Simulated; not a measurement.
# GeNH₂ (quartet): correlated methods under varied settings

What do other methods and options give for GeNH₂ (quartet) at this geometry, and how long do they take?

Computed with an electronic-structure code, Gaussian basis. Level: the settings change from run to run.

21 further runs of the same task are left out: 1 for a known fault of the program, 7 that didn't finish, 13 set aside as unsound or not needed.

## Step 1: The geometry

The geometry is a PBE0/def2-TZVP stationary point (not a proven minimum). No spin-orbit coupling is included. The filled d shell of Ge may be among the frozen orbitals whatever the setting's name suggests; the logs give the count.

4 atoms, charge 0, spin multiplicity 4.

Atoms are counted from 1 here; the program's logs count them from 0.

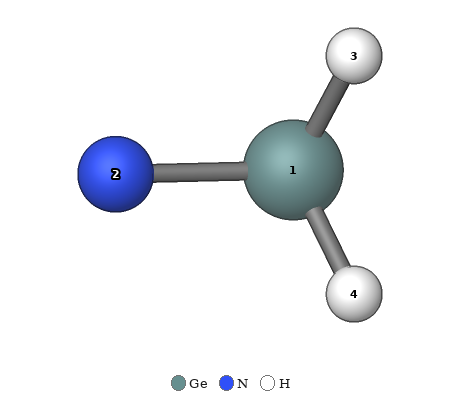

The geometry (germanium teal, nitrogen blue, hydrogen white); atoms are numbered from 1 in the order of the file.

## Step 2: CCSD on UHF/STO-3G

The input, in.yaml:

```yaml
crystal:
  periodic: [false, false, false]
  atoms:
    - {symbol: Ge, position_ang: [-0.034571, 0.000000, 0.295847]}
    - {symbol: N, position_ang: [0.072436, 0.000001, -1.645848]}
    - {symbol: H, position_ang: [0.742421, -1.258240, 0.775123]}
    - {symbol: H, position_ang: [0.742420, 1.258240, 0.775124]}
basis:
  gaussian: {orbitals: STO-3G}
magnetization: {spin_polarized: true, initial_magnetization: 3}
correlation: {method: ccsd, electrons: all}
output: {forces: true}
```

Command:

```console
dft run in.yaml --threads 1 --pin off --events-out ev --progress --plain --max-ram 2393MiB
```

The program printed:

```text
Functional definition: HF
  name "HF"
  cite "Fock, Z. Phys. 61, 126 (1930) doi:10.1007/BF01340294"
  parent pbe
  exchange = exact_x
  correlation = 0
268 factors; integrals over basis functions are off by at most 4.0e-5 eV
mean field evaluation 1: about -57322.1244 eV, gradient 6.6e0 eV
mean field evaluation 2: about -57322.1404 eV, gradient 6.6e0 eV
mean field evaluation 4: about -57322.8332 eV, gradient 6.8e-1 eV
mean field evaluation 8: about -57322.8503 eV, gradient 9.9e-3 eV
mean field evaluation 16: about -57322.8290 eV, gradient 3.8e-1 eV
mean field evaluation 32: about -57320.0347 eV, gradient 3.1e-3 eV
mean field evaluation 64: about -57319.3374 eV, gradient 5.3e-3 eV
mean field -57322.85028997 eV, -2106.5758933328 hartree, gradient 2.8e-6 eV, S^2 3.776770; 1 other end points of the search recorded, 0 dependent functions left out
determinant -57322.85028997 eV, -2106.5758933328 hartree, with singles and doubles -57324.55895785 eV, -2106.6386857193 hartree
determinant -57320.03467151 eV, -2106.4724212630 hartree, with singles and doubles -57322.12775826 eV, -2106.5493407823 hartree
reference -57322.85028997 eV, -2106.5758933328 hartree; 22, 19 occupied and 3, 6 virtual orbitals, 268 factors
second order -1.09177158 eV of doubles, -0.00000000 eV of singles
cycle   1  -1.70894908 eV  change   -2.8e-4 eV  update   1.3e-3
cycle   2  -1.70932639 eV  change   -3.8e-4 eV  update   9.3e-4
cycle   3  -1.70987837 eV  change   -5.5e-4 eV  update   6.0e-4
cycle   4  -1.71020469 eV  change   -3.3e-4 eV  update   2.4e-4
cycle   5  -1.71045277 eV  change   -2.5e-4 eV  update   9.5e-5
cycle   6  -1.71057256 eV  change   -1.2e-4 eV  update   3.7e-5
cycle   7  -1.71061961 eV  change   -4.7e-5 eV  update   2.4e-5
cycle   8  -1.71060856 eV  change    1.1e-5 eV  update   1.6e-5
cycle   9  -1.71059806 eV  change    1.1e-5 eV  update   7.6e-6
cycle  10  -1.71059708 eV  change    9.8e-7 eV  update   3.5e-6
cycle  11  -1.71059992 eV  change   -2.8e-6 eV  update   1.6e-6
cycle  12  -1.71060025 eV  change   -3.3e-7 eV  update   4.5e-7
the calculation of the forces begins
Total energy: -57324.56089022 eV, -2106.6387567326 hartree
Atom 0 at    -0.034571     0.000000     0.295847 Å, force     1.264381    -0.000000     1.656531 eV/Å
Atom 1 at     0.072436     0.000001    -1.645848 Å, force     0.066634     0.000000    -0.775853 eV/Å
Atom 2 at     0.742421    -1.258240     0.775123 Å, force    -0.665508     1.315435    -0.440338 eV/Å
Atom 3 at     0.742420     1.258240     0.775124 Å, force    -0.665507    -1.315435    -0.440340 eV/Å
Dipole moment:    -0.116636    -0.000000     0.253360 e Å
```

It took 8.5 s on 1 thread of Intel Xeon at 2.50GHz, shared host.

From the report: ⟨S²⟩ of the determinant 3.777 (pure quartet: 3.75); correlation -1.7106 eV; T1 0.007; largest double amplitude 0.09.

## Step 3: CCSD/STO-3G

in.yaml: that of step 2 with these lines changed.

```diff
@@ -9,4 +9,5 @@
   gaussian: {orbitals: STO-3G}
-magnetization: {spin_polarized: true, initial_magnetization: 3}
-correlation: {method: ccsd, electrons: all}
-output: {forces: true}
+magnetization: {spin_polarized: false, initial_magnetization: 3}
+hamiltonian: {xc: {name: r2SCAN}}
+correlation: {method: ccsd, electrons: outside_noble_gas, diis_vectors: 4}
+scf: {lower_state_search: light}
```

The command is unchanged.

The program printed:

```text
Functional definition: r2SCAN
  name "r2SCAN"
  cite "Furness, Kaplan, Ning, Perdew & Sun, J. Phys. Chem. Lett. 11, 8208 (2020) doi:10.1021/acs.jpclett.0c02405"
  cite "Furness, Kaplan, Ning, Perdew & Sun, J. Phys. Chem. Lett. 11, 9248 (2020) doi:10.1021/acs.jpclett.0c03077"
  parent r2scan
  parameter k0 = 0.174
  parameter k1 = 0.065
  parameter a1 = 4.9479
  exchange = r2scan_x(k0 = k0, k1 = k1, a1 = a1)
  correlation = r2scan_c
268 factors; integrals over basis functions are off by at most 4.0e-5 eV
mean field evaluation 1: about -57186.3603 eV, gradient 2.1e2 eV
mean field evaluation 2: about -57186.3297 eV, gradient 2.1e2 eV
mean field evaluation 4: about -57176.5375 eV, gradient 9.9e1 eV
mean field evaluation 8: about -57268.7118 eV, gradient 9.8e1 eV
mean field evaluation 16: about -57366.1616 eV, gradient 6.6e-2 eV
mean field evaluation 32: about -57366.1618 eV, gradient 3.0e-4 eV
mean field evaluation 64: about -57362.8873 eV, gradient 2.9e0 eV
mean field evaluation 96: about -57320.9713 eV, gradient 5.5e1 eV
mean field evaluation 128: about -57329.5253 eV, gradient 2.9e1 eV
mean field -57366.16176052 eV, -2108.1675605181 hartree, gradient 3.4e-6 eV, S^2 3.750000; 4 other end points of the search recorded, 0 dependent functions left out
15 core orbitals not correlated, not the lowest: weight in the atoms' cores, before any rotation towards them, 0.892 or more for the frozen orbitals, at most 0.060 for the correlated occupied ones
reference -57321.14440382 eV, -2106.5132031732 hartree; 7, 4 occupied and 3, 6 virtual orbitals, 268 factors
second order -1.19744886 eV of doubles, -0.22830831 eV of singles
cycle   1  -1.75673419 eV  change   -3.3e-1 eV  update   5.8e-2
cycle   2  -1.96798813 eV  change   -2.1e-1 eV  update   2.5e-2
cycle   3  -1.99626826 eV  change   -2.8e-2 eV  update   9.6e-3
cycle   4  -2.00494668 eV  change   -8.7e-3 eV  update   6.4e-3
cycle   5  -2.01023799 eV  change   -5.3e-3 eV  update   3.7e-3
cycle   6  -2.01133286 eV  change   -1.1e-3 eV  update   2.1e-3
cycle   7  -2.01185299 eV  change   -5.2e-4 eV  update   1.1e-3
cycle   8  -2.01196656 eV  change   -1.1e-4 eV  update   5.8e-4
cycle   9  -2.01214931 eV  change   -1.8e-4 eV  update   2.9e-4
cycle  10  -2.01212602 eV  change    2.3e-5 eV  update   1.5e-4
cycle  11  -2.01203196 eV  change    9.4e-5 eV  update   7.8e-5
cycle  12  -2.01196415 eV  change    6.8e-5 eV  update   4.1e-5
cycle  13  -2.01194322 eV  change    2.1e-5 eV  update   2.4e-5
cycle  14  -2.01193106 eV  change    1.2e-5 eV  update   1.7e-5
cycle  15  -2.01192165 eV  change    9.4e-6 eV  update   1.2e-5
cycle  16  -2.01191421 eV  change    7.4e-6 eV  update   7.1e-6
Total energy: -57323.15631803 eV, -2106.5871396567 hartree
```

It took 16 s on 1 thread of Intel Xeon at 2.50GHz, shared host.

From the report: correlation -2.0119 eV; T1 0.029; largest double amplitude 0.09. The orbitals are Kohn-Sham ones, so correlation energy and T1 don't compare with those on Hartree-Fock orbitals.

## Step 4: BCCD on UHF/6-31G

The input, in.yaml:

```yaml
crystal:
  periodic: [false, false, false]
  atoms:
    - {symbol: Ge, position_ang: [-0.034571, 0.000000, 0.295847]}
    - {symbol: N, position_ang: [0.072436, 0.000001, -1.645848]}
    - {symbol: H, position_ang: [0.742421, -1.258240, 0.775123]}
    - {symbol: H, position_ang: [0.742420, 1.258240, 0.775124]}
basis:
  gaussian: {orbitals: 6-31G}
magnetization: {spin_polarized: true, initial_magnetization: 3}
correlation: {method: bccd, electrons: all}
accuracy: high
output: {forces: true}
```

Same command.

The program printed:

```text
Functional definition: HF
  name "HF"
  cite "Fock, Z. Phys. 61, 126 (1930) doi:10.1007/BF01340294"
  parent pbe
  exchange = exact_x
  correlation = 0
799 factors; integrals over basis functions are off by at most 3.7e-9 eV
mean field evaluation 1: about -57972.9479 eV, gradient 8.8e0 eV
mean field evaluation 2: about -57973.0110 eV, gradient 8.9e0 eV
mean field evaluation 4: about -57974.0257 eV, gradient 1.8e0 eV
mean field evaluation 8: about -57974.0707 eV, gradient 3.8e-1 eV
mean field evaluation 16: about -57974.0821 eV, gradient 1.9e-5 eV
mean field evaluation 32: about -57971.7085 eV, gradient 5.9e0 eV
mean field evaluation 64: about -57971.7644 eV, gradient 9.2e-2 eV
mean field evaluation 96: about -57972.2497 eV, gradient 7.7e-4 eV
mean field -57974.08210820 eV, -2130.5082212320 hartree, gradient 2.8e-8 eV, S^2 3.783755; 2 other end points of the search recorded, 0 dependent functions left out
determinant -57974.08210820 eV, -2130.5082212320 hartree, with singles and doubles -57982.56832774 eV, -2130.8200840479 hartree
determinant -57972.24968094 eV, -2130.4408807722 hartree, with singles and doubles -57980.98923316 eV, -2130.7620533927 hartree
determinant -57971.76475282 eV, -2130.4230599927 hartree, with singles and doubles -57980.26083820 eV, -2130.7352853715 hartree
reference -57974.08210820 eV, -2130.5082212320 hartree; 22, 19 occupied and 20, 23 virtual orbitals, 799 factors
second order -8.34252866 eV of doubles, -0.00000000 eV of singles
cycle   1  -8.46943318 eV  change    1.7e-2 eV  update   5.7e-3
cycle   2  -8.46513619 eV  change    4.3e-3 eV  update   2.3e-3
cycle   3  -8.46667025 eV  change   -1.5e-3 eV  update   1.6e-3
cycle   4  -8.46542662 eV  change    1.2e-3 eV  update   8.7e-4
cycle   5  -8.46665400 eV  change   -1.2e-3 eV  update   4.3e-4
cycle   6  -8.46666395 eV  change   -9.9e-6 eV  update   2.5e-4
cycle   7  -8.46661630 eV  change    4.8e-5 eV  update   1.8e-4
cycle   8  -8.46667732 eV  change   -6.1e-5 eV  update   1.1e-4
cycle   9  -8.46660545 eV  change    7.2e-5 eV  update   6.5e-5
cycle  10  -8.46658630 eV  change    1.9e-5 eV  update   3.1e-5
cycle  11  -8.46659080 eV  change   -4.5e-6 eV  update   1.3e-5
cycle  12  -8.46658495 eV  change    5.8e-6 eV  update   5.1e-6
cycle  13  -8.46658606 eV  change   -1.1e-6 eV  update   2.5e-6
cycle  14  -8.46658540 eV  change    6.6e-7 eV  update   1.1e-6
cycle  15  -8.46658573 eV  change   -3.3e-7 eV  update   5.1e-7
cycle  16  -8.46658560 eV  change    1.3e-7 eV  update   3.0e-7
cycle  17  -8.46658556 eV  change    3.7e-8 eV  update   1.7e-7
cycle  18  -8.46658548 eV  change    8.7e-8 eV  update   9.8e-8
cycle  19  -8.46658548 eV  change   -1.7e-9 eV  update   6.8e-8
cycle  20  -8.46658544 eV  change    3.8e-8 eV  update   4.8e-8
cycle  21  -8.46658543 eV  change    1.4e-8 eV  update   3.3e-8
cycle  22  -8.46658544 eV  change   -1.1e-8 eV  update   2.3e-8
cycle  23  -8.46658520 eV  change    2.4e-7 eV  update   8.5e-8
cycle  24  -8.46658518 eV  change    1.3e-8 eV  update   3.6e-8
cycle  25  -8.46658515 eV  change    3.5e-8 eV  update   1.6e-8
cycle  26  -8.46658515 eV  change   -4.5e-9 eV  update   8.6e-9
cycle  27  -8.46658515 eV  change    1.9e-9 eV  update   4.0e-9
the calculation of the forces begins
Total energy: -57982.54869335 eV, -2130.8193624974 hartree
Atom 0 at    -0.034571     0.000000     0.295847 Å, force    -0.317141    -0.000001     1.124269 eV/Å
Atom 1 at     0.072436     0.000001    -1.645848 Å, force     0.062659     0.000001    -1.304283 eV/Å
Atom 2 at     0.742421    -1.258240     0.775123 Å, force     0.127241    -0.228984     0.090007 eV/Å
Atom 3 at     0.742420     1.258240     0.775124 Å, force     0.127241     0.228984     0.090007 eV/Å
Dipole moment:    -0.092855    -0.000000     0.389877 e Å
```

It took 1.7 min on 1 thread of Intel Xeon at 2.50GHz, shared host; peak memory 0.5 GiB.

From the report: ⟨S²⟩ of the determinant 3.784 (pure quartet: 3.75); correlation -8.4666 eV; largest double amplitude 0.04.

## Step 5: The runs in one table

```
                           level         correlated  functions  energy (eV)     time
              CCSD on UHF/STO-3G                all         25  -57324.5609    8.5 s
CCSD/STO-3G (on r2SCAN orbitals)  outside noble gas         25  -57323.1563     16 s
               BCCD on UHF/6-31G                all         42  -57982.5487  1.7 min
```

## Step 6: Summary of results

```
quantity                       value
    runs                           3
quickest   CCSD on UHF/STO-3G, 8.5 s
 slowest  BCCD on UHF/6-31G, 1.7 min
```

In words: Total energies in different bases, with other cores or another treatment of relativity can't be set against each other. BCCD on UHF/6-31G took 12 times as long as CCSD on UHF/STO-3G; the jobs differ in more than the method.
